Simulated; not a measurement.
# Which axis? Three views of V₃Sn

V₃Sn, hexagonal, space group P6₃/mmc (No. 194), with a = 5.608 Å and c = 4.524 Å. This is the relaxed structure, by r²SCAN.

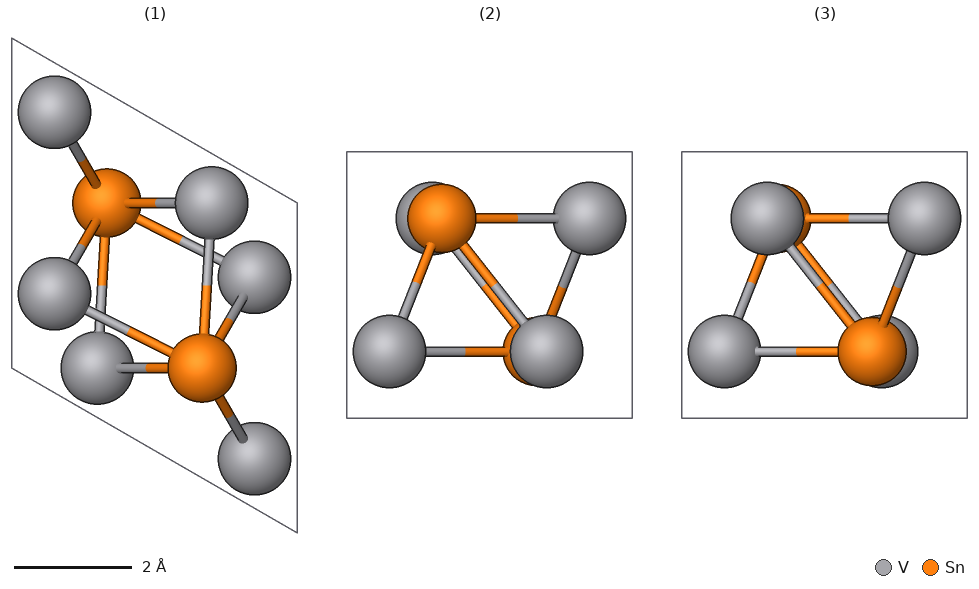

## Read from the plot

1. Which panel looks down c?

## Answers

1. Panel (1). Down c the outline of a hexagonal cell is a rhombus with angles of 60° and 120°, 5.61 Å on a side. The other two show rectangles of 4.86 by 4.52 Å, since a and b make an angle of 120° and so one of them is seen foreshortened.

The relaxed cell's volume is 3.7 % smaller than the measured one.

The run (cell relaxation, r2SCAN, spin-polarised, V3Sn, 8 atoms, k-mesh 7×7×7, cutoff 500 eV) took 74 s on 8 threads of Arm Neoverse V2, shared host.
